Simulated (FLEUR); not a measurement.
**A series of single points on LiRh**

System: LiRh (P-6m2, 2 atoms in the cell).
Method: Kohn-Sham DFT of a periodic cell, BLYP, all-electron, no spin polarisation (FLEUR MaX-R8.1 (later development tree)).

The 5 runs differ only in the geometry, by an even scaling of the cell at fixed fractional positions. The structure derives from a Materials Project entry.

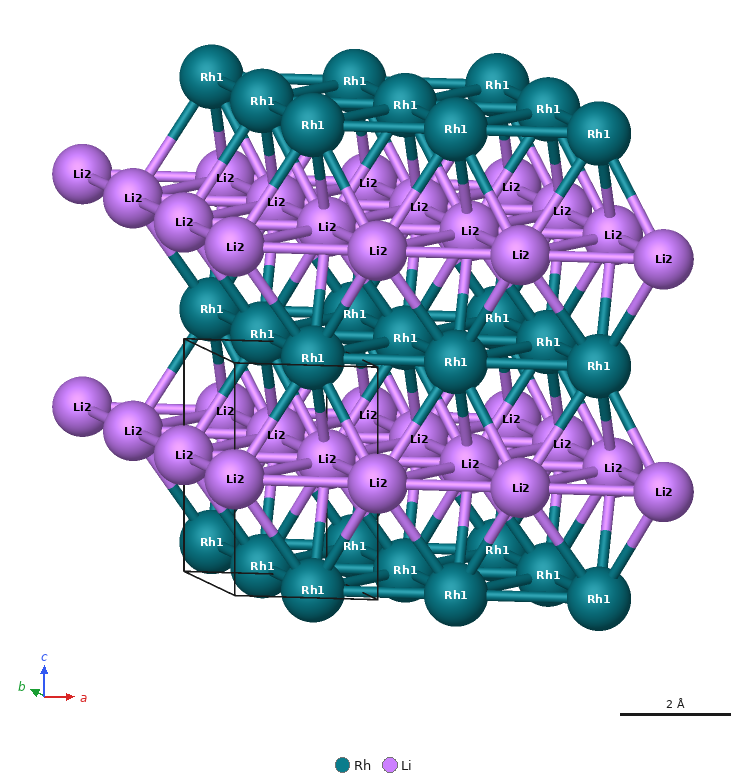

Figure 1. The structure of run 3 (ball-and-stick view of the cell of the calculation, repeated 3 × 3 × 2, seen slightly off an axis; atoms are numbered from 1 in the order of the input).

**Input of run 3**
```
<?xml version="1.0" encoding="UTF-8" standalone="no"?>
<fleurInput fleurInputVersion="0.39">
   <comment>
      LiRh                                                                                                
   </comment>
   <calculationSetup>
      <cutoffs Kmax="4.36" Gmax="13.5" GmaxXC="13.5" numbands="0"/>
      <scfLoop itmax="60" minDistance="0.00001" maxIterBroyd="15" imix="Anderson" alpha="0.05" precondParam="0.0" spinf="2.0" sdNocoIR="T"/>
      <coreElectrons ctail="T" frcor="F" kcrel="0" coretail_lmax="0"/>
      <xcFunctional name="LibXC" relativisticCorrections="F">
         <LibXCName exchange="gga_x_b88" correlation="gga_c_lyp"/>
      </xcFunctional>
      <magnetism jspins="1"/>
      <soc l_soc="F" theta="0.0" phi="0.0" spav="F"/>
      <expertModes spex="0" secvar="F"/>
      <geometryOptimization l_f="F" forcealpha="1.0" forcemix="BFGS" epsdisp="0.00001" epsforce="0.00001"/>
      <ldaU l_linMix="F" mixParam="0.05" spinf="1.0"/>
   </calculationSetup>
   <cell>
      <bzIntegration valenceElectrons="20.0" mode="hist" fermiSmearingEnergy="0.00183747">
         <kPointListSelection listName="default-1"/>
         <!-- k-points included here -->
         <xi:include xmlns:xi="http://www.w3.org/2001/XInclude" href="kpts.xml"> </xi:include>
      </bzIntegration>
      <!-- symmetry operations included here -->
      <xi:include xmlns:xi="http://www.w3.org/2001/XInclude" href="sym.xml"> </xi:include>
      <bulkLattice scale="1.0000000000">
         <bravaisMatrix>
            <row-1>    5.0121214699285428     0.0000000000000000     0.0000000000000000</row-1>
            <row-2>   -2.5060607349642714     4.3406245198070650     0.0000000000000000</row-2>
            <row-3>    0.0000000000000000     0.0000000000000000     8.1760973843865692</row-3>
         </bravaisMatrix>
      </bulkLattice>
   </cell>
   <atomSpecies>
      <species name="Rhodium (Rh)" element="Rh" atomicNumber="45">
         <mtSphere radius="2.25" gridPoints="767" logIncrement="0.017"/>
         <atomicCutoffs lmax="9" lnonsphr="7"/>
         <electronConfig flipSpins="F">
            <coreConfig>(1s1/2) (2s1/2) (2p1/2) (2p3/2) (3s1/2) (3p1/2) (3p3/2) (3d3/2) (3d5/2)</coreConfig>
            <valenceConfig>(4s1/2) (4p1/2) (4p3/2) (5s1/2) (4d3/2) (4d5/2)</valenceConfig>
            <stateOccupation state="(5s1/2)" spinUp="0.500000" spinDown="0.500000"/>
            <stateOccupation state="(4d3/2)" spinUp="1.600000" spinDown="1.600000"/>
            <stateOccupation state="(4d5/2)" spinUp="2.400000" spinDown="2.400000"/>
         </electronConfig>
         <energyParameters s="5" p="5" d="4" f="4"/>
         <lo type="SCLO" l="0" n="4" eDeriv="0"/>
         <lo type="SCLO" l="1" n="4" eDeriv="0"/>
         <lo type="SCLO" l="1" n="4" eDeriv="1"/>
         <lo type="SCLO" l="2" n="4" eDeriv="2"/>
         <lo type="SCLO" l="3" n="4" eDeriv="2"/>
      </species>
      <species name="Lithium (Li)" element="Li" atomicNumber="3">
         <mtSphere radius="1.77" gridPoints="605" logIncrement="0.016"/>
         <atomicCutoffs lmax="8" lnonsphr="6"/>
         <electronConfig flipSpins="F">
            <coreConfig></coreConfig>
            <valenceConfig>(1s1/2) (2s1/2)</valenceConfig>
            <stateOccupation state="(2s1/2)" spinUp="0.500000" spinDown="0.500000"/>
         </electronConfig>
         <energyParameters s="2" p="2" d="3" f="4"/>
         <lo type="SCLO" l="0" n="1" eDeriv="0"/>
         <lo type="SCLO" l="1" n="2" eDeriv="2"/>
         <lo type="SCLO" l="2" n="3" eDeriv="2"/>
      </species>
   </atomSpecies>
   <atomGroups>
      <atomGroup species="Rhodium (Rh)">
         <relPos label="                   1">-1.000/3.000 1.000/3.000 .0000000000</relPos>
         <force calculate="T" relaxXYZ="TTT"/>
      </atomGroup>
      <atomGroup species="Lithium (Li)">
         <relPos label="                   2">.0000000000 .0000000000 1.000/2.000</relPos>
         <force calculate="T" relaxXYZ="TTT"/>
      </atomGroup>
   </atomGroups>
   <output dos="F" band="F" slice="F">
      <checks vchk="F" cdinf="F"/>
      <bandDOS minEnergy="-.5*Htr" maxEnergy="0.5*Htr" sigma="0.015" storeEVData="T"/>
      <vacuumDOS vacdos="F" integ="F" star="F" nstars="0" locx1="0.0" locy1="0.0" locx2="0.0" locy2="0.0" nstm="0" tworkf="0.0"/>
      <unfoldingBand unfoldBand="F" supercellX="1" supercellY="1" supercellZ="1"/>
      <plotting iplot="0" polar="F">
         <plot TwoD="T" vec1="  1.0  0.0  0.0" vec2="  0.0  1.0  0.0" vec3="  0.0  0.0  1.0" zero="  0.0  0.0  0.0" file="plot"/>
      </plotting>
      <chargeDensitySlicing numkpt="0" minEigenval="0.0" maxEigenval="0.0" nnne="0" pallst="F"/>
      <specialOutput eonly="F"/>
      <moessbauerParams electricFieldGradient="T" isomerShift="T" coreHyperfine="T" valenceHyperfine="T"/>
      <magneticCircularDichroism mcd="F" energyLo="-10.0" energyUp="0.0"/>
   </output>
  <!-- We include the file relax.xml here to enable relaxations (see documentation) -->
  <xi:include xmlns:xi="http://www.w3.org/2001/XInclude" href="relax.xml"> <xi:fallback/> </xi:include>
</fleurInput>
```

Command:
```bash
inpgen -f crystal.txt -profile fastHighL; fleur_MPI
```

Run 4 has the same physical settings and fractional positions; its lattice vectors (Å) are:
```
   2.687203    0.000000    0.000000
  -1.343602    2.327186    0.000000
   0.000000    0.000000    4.383540
```

**Results, with one run withheld**

| run | volume per atom (Å³) | free energy per atom, from the lowest run given (meV) |
| --- | --- | --- |
| 1 | 12.389 | 71.11 |
| 2 | 12.652 | 47.16 |
| 3 | 13.179 | 15.48 |
| 4 | 13.707 | ? |
| 5 | 13.970 | 0.00 |

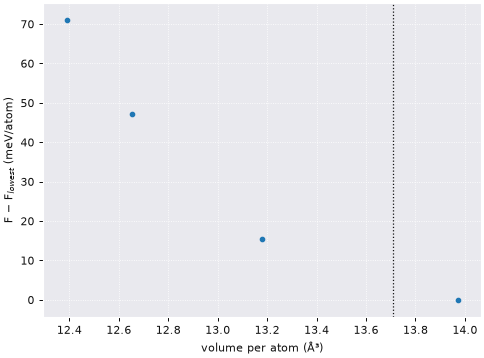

Figure 2. Free energy per atom of the runs given; the dotted line marks run 4.

Fit the runs given and predict run 4.

A quadratic polynomial in V^(−2/3) (the Birch–Murnaghan form), fitted to the 4 runs given, misses them by at most 0.13 meV per atom. With x = V^(−2/3) − 0.18064 Å⁻², it reads F = 22.719 + 5694.4 x + 3.5672e+05 x² (meV per atom). At run 4 it gives 1.34 meV per atom, and the run itself gives 1.42. The fit has its minimum at 13.939 Å³ per atom, where V d²F/dV² gives 109 GPa. Cell shape and fractional positions are held, so this is the stiffness under even scaling; the relaxed bulk modulus wasn't computed.

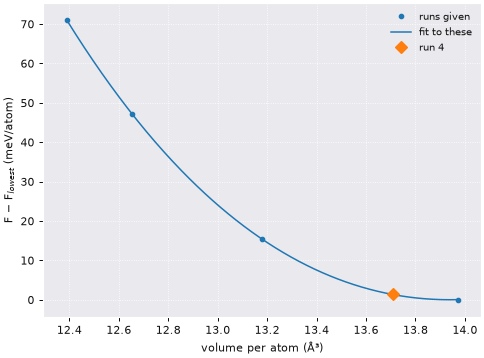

Figure 3. The fit and the withheld run.

**End of the output (run 4)**
```
[...]

 Iteration:    12   Distance:       0.00528388 me/bohr^3
Nuclear radius smaller than smallest radial mesh point for atom type 2 -- skipping its core isomer shift
Nuclear radius smaller than smallest radial mesh point for atom type 2 -- skipping its isomer shift

 Iteration:    13   Distance:       0.00221109 me/bohr^3
Nuclear radius smaller than smallest radial mesh point for atom type 2 -- skipping its core isomer shift
Nuclear radius smaller than smallest radial mesh point for atom type 2 -- skipping its isomer shift

 Iteration:    14   Distance:       0.00030650 me/bohr^3
Nuclear radius smaller than smallest radial mesh point for atom type 2 -- skipping its core isomer shift
Nuclear radius smaller than smallest radial mesh point for atom type 2 -- skipping its isomer shift

 Iteration:    15   Distance:       0.00033057 me/bohr^3
Nuclear radius smaller than smallest radial mesh point for atom type 2 -- skipping its core isomer shift
Nuclear radius smaller than smallest radial mesh point for atom type 2 -- skipping its isomer shift

 Iteration:    16   Distance:       0.00027226 me/bohr^3
Nuclear radius smaller than smallest radial mesh point for atom type 2 -- skipping its core isomer shift
Nuclear radius smaller than smallest radial mesh point for atom type 2 -- skipping its isomer shift

 Iteration:    17   Distance:       0.00014169 me/bohr^3
Nuclear radius smaller than smallest radial mesh point for atom type 2 -- skipping its core isomer shift
Nuclear radius smaller than smallest radial mesh point for atom type 2 -- skipping its isomer shift

 Iteration:    18   Distance:       0.00002824 me/bohr^3
Nuclear radius smaller than smallest radial mesh point for atom type 2 -- skipping its core isomer shift
Nuclear radius smaller than smallest radial mesh point for atom type 2 -- skipping its isomer shift

 Iteration:    19   Distance:       0.00000725 me/bohr^3

 ********************************************************************
 Run finished successfully
 Stop message:
   all done
 ********************************************************************
```

Timing: 5 timed runs behind this (BLYP equation of state; inputs of 2 atoms) took 35 to 44 s of wall time each (median 37 s), on one thread of Arm Neoverse V2. The hosts were shared, so the times are rough.
